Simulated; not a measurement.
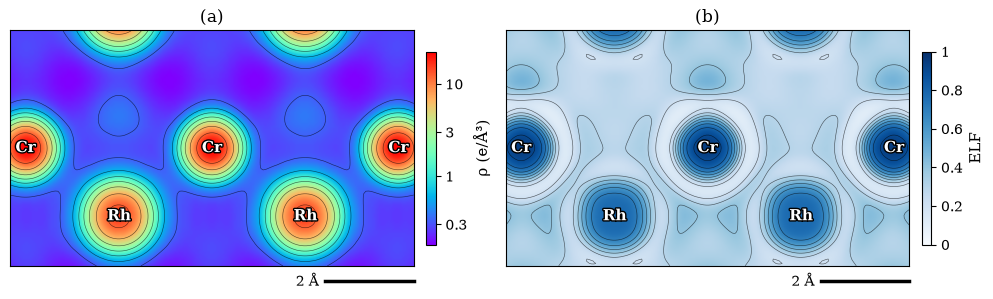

Figure 1: CrRh. (a) valence pseudo-density; (b) ELF on the (110) plane of the conventional cell.

Space group P-6m2; a structure from a database of computed crystals, not necessarily the ambient phase; computed pressure about −13 GPa in this cell; the program warned that a starting moment wasn't kept; spin-polarised, but the moments vanished.

Level of theory: DFT, PBEsol, PAW with the program's default frozen-core files, scalar-relativistic.

Core electrons are frozen (PAW), and the valence fields are smoothed inside the atomic spheres.

> Read the bonding off the picture.

- The section cuts through Cr and Rh sites.
- Cr–Rh (2.61 Å): ρ is about 0.37 e/Å³ halfway; the ELF is about 0.30 at the midpoint.
- Between the atoms the lowest density in this plane is 0.18 e/Å³.
- The features right at Cr and Rh lie inside the PAW spheres, where the map follows smoothed inner orbitals and isn't to be read closely.

> Does the calculation give a band gap?

It is gapless in this calculation (a metal or semimetal).

The run behind this (2 atoms in its input) took 15 s on 2 threads of Arm Neoverse V2, with a peak memory of 0.41 GiB. Launch command: `dft run input.yaml --threads 2 --pin off --max-ram 5120MiB --backend cpu --events-out ev --progress --plain --runs-dir out`. The host was shared, and the program was a development build.
